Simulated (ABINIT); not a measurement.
# TaN: optical-spectrum calculation (part 1 of 2)

The run: optical-spectrum calculation of TaN (Fm-3m, 2 atoms in the cell). Method and program: Kohn-Sham DFT of a periodic cell, PBE, PseudoDojo NC SR PBE v0.4.1 standard, no spin polarisation (ABINIT 10.8.3).

The structure derives from a Materials Project entry.

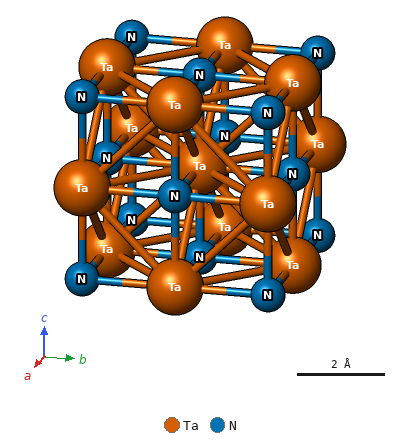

**Figure 1.** The input geometry (ball-and-stick view of the cell 4 times as large as that of the calculation, set on its symmetry axes, seen slightly off an axis). An atom can appear more than once, as a periodic image.

Input file:
```
# Datasets
ndtset 3

# Pseudopotentials
pp_dirpath "./"
pseudos "Ta.upf, N.upf"

# Structure
acell 3*1.0 Angstrom
rprim
     0.0000000000     2.2113230000     2.2113230000
     2.2113230000     0.0000000000     2.2113230000
     2.2113230000     2.2113230000     0.0000000000
ntypat 2
znucl 73 7
natom 2
typat 1 2
xred
            1/2            1/2            1/2
            0.0            0.0            0.0

# Plane-wave basis
ecut 35.0

# k points
ngkpt 6 6 6
nshiftk 4
shiftk
     0.5000000000     0.5000000000     0.5000000000
     0.5000000000     0.0000000000     0.0000000000
     0.0000000000     0.5000000000     0.0000000000
     0.0000000000     0.0000000000     0.5000000000
istwfk *1

# Exchange and correlation
ixc 11

# Bands and occupations
occopt 3
tsmear 0.05 eV

# SCF cycle
nstep 80

# Output
iomode 3
prteig 0
prtebands 0

# Dataset 1: ground state
nband1 13
tolvrs1 1.0e-12
prtden1 1
prtwf1 0
kptopt1 1

# Dataset 2: empty bands at fixed density
iscf2 -3
getden2 1
nband2 19
nbdbuf2 4
tolwfr2 1.0e-12
nstep2 120
prtden2 0
kptopt2 1

# Dataset 3: wave functions and velocity matrix elements in the full zone
optdriver3 8
wfk_task3 "wfk_optics_fullbz"
getwfk3 2
nband3 15
kptopt3 1
prtevk3 1
inclvkb3 2
```

File optic.abi:
```
&FILES
 ddkfile_1 = 'runo_DS3_1_EVK.nc',
 ddkfile_2 = 'runo_DS3_2_EVK.nc',
 ddkfile_3 = 'runo_DS3_3_EVK.nc',
 wfkfile = 'runo_DS3_WFK.nc'
/
&PARAMETERS
 broadening = 0.007350,
 domega = 0.002,
 maxomega = 0.8,
 scissor = 0.000000,
 tolerance = 0.002
/
&COMPUTATIONS
 num_lin_comp = 1,
 lin_comp = 11,
 num_nonlin_comp = 0
/
```

Run on 1 thread of Arm Neoverse V1, 24 GiB of memory available, shared host.

Launched with:
```bash
abinit run.abi > log 2>&1
optic optic.abi > optic.log 2>&1
```

Output:
```
.Version 10.8.3 of ABINIT
 DATASET    1 : space group Fm -3 m (#225); Bravais cF (face-center cubic)
================================================================================
 Values of the parameters that define the memory need for DATASET  1.
     intxc =       0    ionmov =       0      iscf =       7    lmnmax =       8
     lnmax =       8     mgfft =      32  mpssoang =       4    mqgrid =    3001
     natom =       2  nloc_mem =       1    nspden =       1   nspinor =       1
    nsppol =       1      nsym =      48    n1xccc =    2501    ntypat =       2
    occopt =       3   xclevel =       2
       mpw =        1457          nfft =       32768          nkpt =          28
================================================================================
================================================================================

 DATASET    2 : space group Fm -3 m (#225); Bravais cF (face-center cubic)
================================================================================
 Values of the parameters that define the memory need for DATASET  2.
     intxc =       0    ionmov =       0      iscf =      -3    lmnmax =       8
     lnmax =       8     mgfft =      32  mpssoang =       4    mqgrid =    3001
     natom =       2  nloc_mem =       1    nspden =       1   nspinor =       1
    nsppol =       1      nsym =      48    n1xccc =    2501    ntypat =       2
    occopt =       3   xclevel =       2
       mpw =        1457          nfft =       32768          nkpt =          28
================================================================================
================================================================================

 DATASET    3 : space group Fm -3 m (#225); Bravais cF (face-center cubic)
================================================================================
 Values of the parameters that define the memory need for DATASET  3.
     intxc =       0    ionmov =       0      iscf =       7    lmnmax =       8
     lnmax =       8     mgfft =      32  mpssoang =       4    mqgrid =    3001
     natom =       2  nloc_mem =       1    nspden =       1   nspinor =       1
    nsppol =       1      nsym =      48    n1xccc =    2501    ntypat =       2
    occopt =       3   xclevel =       2
       mpw =        1457          nfft =       32768          nkpt =          28
================================================================================
================================================================================

--------------------------------------------------------------------------------
------------- Echo of variables that govern the present computation ------------
--------------------------------------------------------------------------------
 -outvars: echo values of preprocessed input variables --------
            acell      1.8897261259E+00  1.8897261259E+00  1.8897261259E+00 Bohr
              amu      1.80947900E+02  1.40067400E+01
             ecut      3.50000000E+01 Hartree
           getden1          0
           getden2          1
           getden3          0
           getwfk1          0
           getwfk2          0
           getwfk3          2
             iscf1          7
             iscf2         -3
             iscf3          7
              ixc          11
           jdtset        1    2    3
         kptrlatt        6   -6    6     -6    6    6     -6   -6    6
          kptrlen      5.01455382E+01
            natom           2
            nband1         13
            nband2         19
            nband3         15
           nbdbuf1          0
           nbdbuf2          4
           nbdbuf3          0
           ndtset           3
            ngfft          32      32      32
             nkpt          28
            nstep1         80
            nstep2        120
            nstep3         80
             nsym          48
           ntypat           2
           occopt           3
        optdriver1          0
        optdriver2          0
        optdriver3          8
           prtden1          1
           prtden2          0
           prtden3          1
        prtebands           0
           prteig           0
           prtevk1          0
           prtevk2          0
           prtevk3          1
            prtwf1          0
            prtwf2          1
            prtwf3          1
            rprim      0.0000000000E+00  2.2113230000E+00  2.2113230000E+00
                       2.2113230000E+00  0.0000000000E+00  2.2113230000E+00
                       2.2113230000E+00  2.2113230000E+00  0.0000000000E+00
           shiftk      5.00000000E-01  5.00000000E-01  5.00000000E-01
          spgroup         225
           tolvrs1     1.00000000E-12
           tolvrs2     0.00000000E+00
           tolvrs3     0.00000000E+00
           tolwfr1     0.00000000E+00
           tolwfr2     1.00000000E-12
           tolwfr3     0.00000000E+00
           tsmear      1.83746611E-03 Hartree
            typat      1  2
         wfk_task1          0
         wfk_task2          0
         wfk_task3          7
           xangst      2.2113230000E+00  2.2113230000E+00  2.2113230000E+00
                       0.0000000000E+00  0.0000000000E+00  0.0000000000E+00
            xcart      4.1787948459E+00  4.1787948459E+00  4.1787948459E+00
                       0.0000000000E+00  0.0000000000E+00  0.0000000000E+00
             xred      5.0000000000E-01  5.0000000000E-01  5.0000000000E-01
                       0.0000000000E+00  0.0000000000E+00  0.0000000000E+00
            znucl       73.00000    7.00000

================================================================================

 chkinp: Checking input parameters for consistency, jdtset=   1.

 chkinp: Checking input parameters for consistency, jdtset=   2.

 chkinp: Checking input parameters for consistency, jdtset=   3.

================================================================================
== DATASET  1 ==================================================================

--- !DatasetInfo
iteration_state: {dtset: 1, }
dimensions: {natom: 2, nkpt: 28, mband: 13, nsppol: 1, nspinor: 1, nspden: 1, mpw: 1457, }
cutoff_energies: {ecut:  35.0, pawecutdg:  -1.0, }
electrons: {nelect:   1.80000000E+01, charge:   0.00000000E+00, occopt:   3.00000000E+00, tsmear:   1.83746611E-03, }
meta: {optdriver: 0, ionmov: 0, optcell: 0, iscf: 7, paral_kgb: 0, }
...

 Exchange-correlation functional for the present dataset will be:
  GGA: Perdew-Burke-Ernzerhof functional - ixc=11
  J.P.Perdew, K.Burke, M.Ernzerhof, PRL 77, 3865 (1996)

 Real(R)+Recip(G) space primitive vectors, cartesian coordinates (Bohr,Bohr^-1):
 R(1)=  0.0000000  4.1787948  4.1787948  G(1)= -0.1196517  0.1196517  0.1196517
 R(2)=  4.1787948  0.0000000  4.1787948  G(2)=  0.1196517 -0.1196517  0.1196517
 R(3)=  4.1787948  4.1787948  0.0000000  G(3)=  0.1196517  0.1196517 -0.1196517
 Unit cell volume ucvol=  1.4594296E+02 bohr^3
 Angles (23,13,12)=  6.00000000E+01  6.00000000E+01  6.00000000E+01 degrees

 getcut: wavevector=  0.0000  0.0000  0.0000  ngfft=  32  32  32
         ecut(hartree)=     35.000   => boxcut(ratio)=   2.03322

--- Pseudopotential description ------------------------------------------------
- pspini: atom type   1  psp file is ./Ta.upf
  73.00000  13.00000  171031                  znucl, zion, pspdat
12 -101130 3 -1 1450                          pspcod,pspxc,lmax,lloc,mmax
     nproj     2     2     2     2

- pspini: atom type   2  psp file is ./N.upf
   7.00000   5.00000  171031                  znucl, zion, pspdat
12 -101130 1 -1 1058                          pspcod,pspxc,lmax,lloc,mmax
     nproj     2     2     0     0

   4.84126662E+02                                ecore*ucvol(ha*bohr**3)
--------------------------------------------------------------------------------

================================================================================

--- !BeginCycle
iteration_state: {dtset: 1, }
solver: {iscf: 7, nstep: 80, nline: 4, wfoptalg: 0, }
tolerances: {tolvrs: 1.00E-12, }
...

     iter   Etot(hartree)      deltaE(h)  residm     vres2
 ETOT  1  -75.367791609792    -7.537E+01 1.517E-01 5.596E+02
 ETOT  2  -75.246170364489     1.216E-01 3.394E-02 1.053E+03
 ETOT  3  -75.538523278022    -2.924E-01 9.253E-03 5.273E+00
 ETOT  4  -75.540319757035    -1.796E-03 4.338E-03 2.459E-01
 ETOT  5  -75.540395692993    -7.594E-05 7.244E-04 1.106E-02
 ETOT  6  -75.540397938753    -2.246E-06 8.861E-04 2.122E-04
 ETOT  7  -75.540397996673    -5.792E-08 1.933E-04 1.247E-05
 ETOT  8  -75.540398000351    -3.678E-09 4.893E-04 3.952E-08
 ETOT  9  -75.540398000365    -1.415E-11 1.003E-04 3.493E-10
 ETOT 10  -75.540398000367    -1.904E-12 2.490E-04 5.060E-11
 ETOT 11  -75.540398000368    -1.108E-12 4.974E-05 7.530E-14

 At SCF step   11       vres2   =  7.53E-14 < tolvrs=  1.00E-12 =>converged.

 Cartesian components of stress tensor (hartree/bohr^3)
  sigma(1 1)=  7.93280594E-05  sigma(3 2)=  0.00000000E+00
  sigma(2 2)=  7.93280594E-05  sigma(3 1)=  0.00000000E+00
  sigma(3 3)=  7.93280594E-05  sigma(2 1)=  0.00000000E+00
```
